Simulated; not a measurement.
# Run report: C3H5, single-point calculation

System: C3H5, multiplicity 2.
Method: UHF-CCSD(T), frozen core/def2-TZVPP.

The geometry comes from this level: PBE0-D4/def2-TZVP.

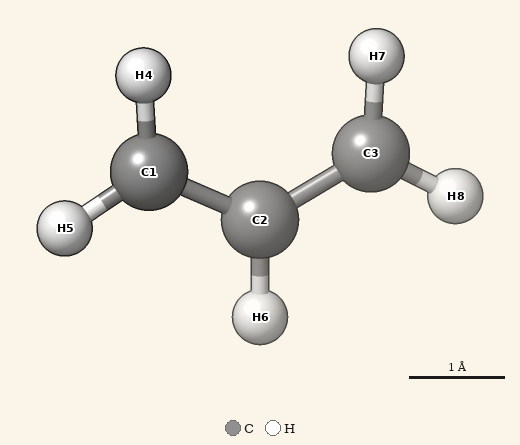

The structure (ball-and-stick view, seen at a tilt; atoms are numbered from 1 in the order of the input).

The input
```yaml
crystal:
  periodic: [false, false, false]
  atoms:
    - {symbol: C, position_ang: [-0.457149, 0.959219, -0.623303]}
    - {symbol: C, position_ang: [0.342925, 0.232952, 0.231867]}
    - {symbol: C, position_ang: [0.220532, -1.119952, 0.463322]}
    - {symbol: H, position_ang: [-1.255875, 0.480908, -1.179295]}
    - {symbol: H, position_ang: [-0.313978, 2.022309, -0.765482]}
    - {symbol: H, position_ang: [1.128259, 0.766443, 0.762881]}
    - {symbol: H, position_ang: [-0.543884, -1.703527, -0.037657]}
    - {symbol: H, position_ang: [0.879171, -1.638352, 1.147667]}
basis:
  gaussian: {orbitals: def2-TZVPP}
magnetization: {spin_polarized: true, initial_magnetization: 1}
correlation: {method: ccsd_t}
scf: {omitted_lower_state_checks: [cluster_reference]}
```

Launch command:
```bash
dft run in.yaml --threads 2 --pin off --events-out ev --progress --plain --max-ram 4352MiB
```

The program's output
```
Functional definition: HF
  name "HF"
  cite "Fock, Z. Phys. 61, 126 (1930) doi:10.1007/BF01340294"
  parent pbe
  exchange = exact_x
  correlation = 0
these checks for a lower state are left out or cut short: cluster_reference
954 factors; integrals over basis functions are off by at most 7.5e-4 eV
mean field evaluation 1: about -3167.8427 eV, gradient 2.0e1 eV
mean field evaluation 2: about -3167.8474 eV, gradient 2.0e1 eV
mean field evaluation 4: about -3170.3218 eV, gradient 2.9e0 eV
mean field evaluation 8: about -3170.5288 eV, gradient 2.1e-1 eV
mean field -3170.52982945 eV, -116.5148221701 hartree, gradient 1.7e-6 eV, S^2 0.948383; 0 other end points of the search recorded, 0 dependent functions left out
3 core orbitals not correlated: weight in the atoms' cores, before any rotation towards them, 1.000 or more for the frozen orbitals, at most 0.000 for the correlated occupied ones
reference -3170.52982945 eV, -116.5148221701 hartree; 9, 8 occupied and 151, 152 virtual orbitals, 954 factors
second order -12.39244197 eV of doubles, -0.00000000 eV of singles
cycle   1  -13.03049268 eV  change   -6.4e-1 eV  update   8.7e-2
cycle   2  -13.44056079 eV  change   -4.1e-1 eV  update   3.7e-2
cycle   3  -13.56073897 eV  change   -1.2e-1 eV  update   2.5e-2
cycle   4  -13.56814515 eV  change   -7.4e-3 eV  update   1.1e-2
cycle   5  -13.57043694 eV  change   -2.3e-3 eV  update   2.7e-3
cycle   6  -13.57091949 eV  change   -4.8e-4 eV  update   8.2e-4
cycle   7  -13.57093039 eV  change   -1.1e-5 eV  update   2.7e-4
cycle   8  -13.57099478 eV  change   -6.4e-5 eV  update   8.8e-5
cycle   9  -13.57098245 eV  change    1.2e-5 eV  update   2.8e-5
cycle  10  -13.57097950 eV  change    3.0e-6 eV  update   8.4e-6
```

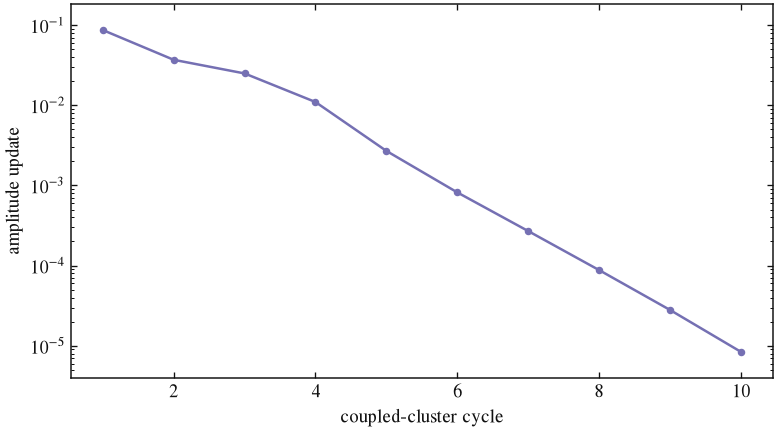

Convergence of the coupled-cluster equations: amplitude update against the coupled-cluster cycle. The residual falls at every step.

```
perturbative correction -0.56610058 eV, -0.0208038127 hartree
Total energy: -3184.66690953 eV, -117.0343502805 hartree
Checks for a lower state left out: cluster_reference
```

Key numbers

```tsv
quantity	value
outcome	converged
total energy	−3184.6669 eV
mean-field energy	−3170.5298 eV
CCSD correlation	−13.5710 eV
(T) correction	−0.5661 eV
T1 diagnostic	0.028
⟨S²⟩	0.948
SCF solution under orbital rotations	stable
hardware	2 threads of Arm Neoverse V2, 95 GiB of memory available, shared host
wall time	31 s (CPU time 58 s)
peak memory	2 GiB
```

⟨S²⟩ is 0.95 against 0.75 for a pure state: the solution is spin-contaminated.
